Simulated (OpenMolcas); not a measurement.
# Multiconfigurational calculation, with input and output: Cu²⁺

System: Cu²⁺, among 8 point charges of −1.6 e at 1.94 Å, cube (Oh), whose field is part of the energies.
Method: state-averaged SS-CASPT2, IPEA shift 0.25, imaginary shift 0.1 hartree, closed shells 3s 3p correlated, active space 9 electrons in the shell 3d, basis ANO-RCC-VDZP, DKH2 scalar Hamiltonian, spin-orbit coupling by RASSI with atomic mean-field integrals (OpenMolcas).

### Input
```
&GATEWAY
Coord
1

Cu 0.0 0.0 0.0
Basis=ANO-RCC-VDZP
Group=XYZ
NoMove
AngMom=0.0 0.0 0.0
AMFI
XField
4 Angstrom 0
1.120060 1.120060 1.120060 -1.600000
1.120060 1.120060 -1.120060 -1.600000
1.120060 -1.120060 1.120060 -1.600000
1.120060 -1.120060 -1.120060 -1.600000
&SEWARD
&RASSCF
FileOrb=start.orb
Symmetry=1
Spin=2
nActEl=9 0 0
Inactive=3 6
Ras2=5 0
CIRoot=5 5 1
SDav=5
CIMx=300
Iter=120 100
PrWF=0.3
OrbListing=Nothing
MaxOrb=0
>>> COPY $Project.JobIph JOB001
&RASSI
NrOfJobIphs=1 5
1 2 3 4 5
IphNames
JOB001
EJob
SpinOrbit
DIPRint=1.0
SOCoupling=1000.0
Subsets=2
Property=9
'ANGMOM' 1 'ANGMOM' 2 'ANGMOM' 3 'MLTPL  1' 1 'MLTPL  1' 2 'MLTPL  1' 3
'AMFI' 1 'AMFI' 2 'AMFI' 3
SOProperty=3
'ANGMOM' 1 'ANGMOM' 2 'ANGMOM' 3
>>> COPY JOB001 $Project.JobIph
&CASPT2
Multistate=5 1 2 3 4 5
NoMult
Frozen=2 3
IPEA=0.25
Imaginary=0.1
MaxIter=60
WThr=0.0 0.3 0.05
PrWF=0.5
NoMix
```

The file start.orb holds starting orbitals from an earlier step. A driver script formed the levels outside the program, from RASSI's spin-orbit matrix and the CASPT2 energies (for multi-state variants, the effective Hamiltonian), averaged over the components of each term or state. The log and the time are those of the CASPT2 step.

Launched with:
```bash
OMP_NUM_THREADS=1 MOLCAS_MEM=1689 MOLCAS_PROJECT=a pymolcas a.inp > a.log  # once for each step of the input, in one work folder
```

### Log (extracts)
```
--- CASPT2 ---
Orbital specifications:
      -----------------------

      Symmetry species                           1   2
                                                ag  au
      Frozen orbitals                            2   3
      Inactive orbitals                          1   3
      Active orbitals                            5   0
      Secondary orbitals                         7  13
      Deleted orbitals                           0   0
      Number of basis functions                 15  19
Type of calculation                        SS-CASPT2
      Fock operator                              state-specific
      IPEA shift                                 0.25
      Real shift                                 0.00
      Imaginary shift                            0.10
      The input orbitals will be transformed to quasi-canonical
Reference energy:       -1659.2032120928
      E2 (Non-variational):      -0.5278850610
      Shift correction:          -0.0001203962
      E2 (Variational):          -0.5280054572
      Total energy:           -1659.7312175500
      Residual norm:              0.0000001693
      Reference weight:           0.93129
      Contributions to the CASPT2 correlation energy
      Active & Virtual Only:         -0.3030441621
      One Inactive Excited:          -0.1752305932
      Two Inactive Excited:          -0.0496103057
Reference energy:       -1659.2032120928
      E2 (Non-variational):      -0.5278849072
      Shift correction:          -0.0001204451
      E2 (Variational):          -0.5280053523
      Total energy:           -1659.7312174452
      Residual norm:              0.0000001689
      Reference weight:           0.93129
      Contributions to the CASPT2 correlation energy
      Active & Virtual Only:         -0.3030440509
      One Inactive Excited:          -0.1752305493
      Two Inactive Excited:          -0.0496103070
::    CASPT2 Root  1     Total energy:  -1659.73121755
::    CASPT2 Root  2     Total energy:  -1659.73121745
::    CASPT2 Root  3     Total energy:  -1659.73121749
::    CASPT2 Root  4     Total energy:  -1659.71530254
::    CASPT2 Root  5     Total energy:  -1659.71529428
```

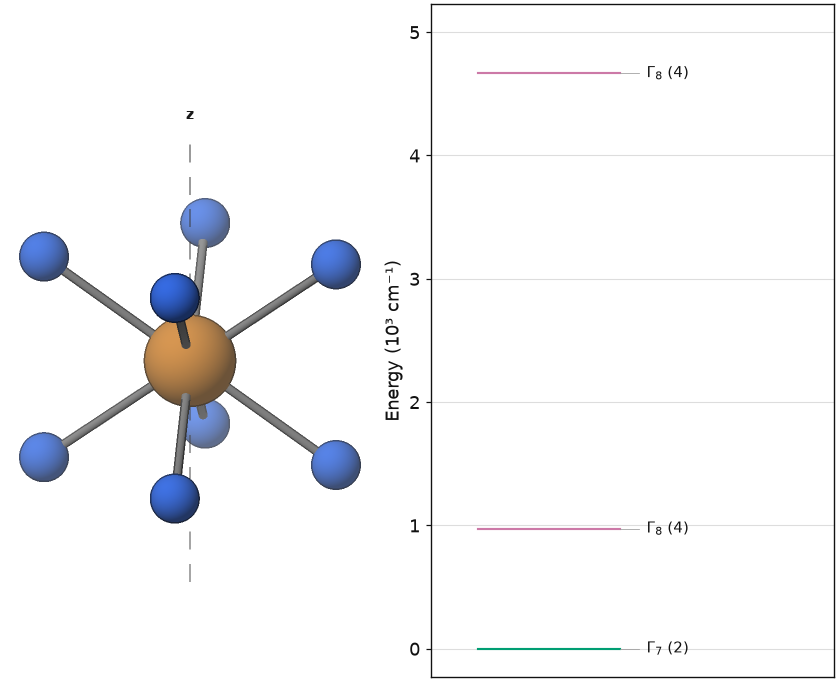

*Cu²⁺ (3d⁹) among 8 point charges of −1.6 e at 1.94 Å, arranged as: cube (Oh), with its levels. Labels give the representation in O, Td, D4 or D3 as the site allows (double group for half-integer spin) where it could be assigned and, in brackets, the degeneracy; spin-free states, where drawn, share the zero of the spin-orbit levels.*

The ground level is Γ₇, a Kramers doublet, 100 % from states of spin multiplicity 2. Its principal g values are 2.00, 2.00 and 2.00, isotropic. The next level lies at 973 cm⁻¹ (Γ₈).

### Key numbers

```tsv
quantity	value
outcome	converged
energy of the lowest spin-free term	−1659.73122 hartree
energy of the lowest spin-orbit level	−1659.73513 hartree
CASPT2 correlation energy	−0.5280 hartree
largest spread among components of a term	1.8 cm⁻¹
lowest reference weight	0.931
hardware	1 thread of Arm Neoverse V1, 24 GiB of memory available, shared host
wall time	0.52 s
```

### Notes

To bear in mind: point charges lack covalency, field too small at true ligand charges.
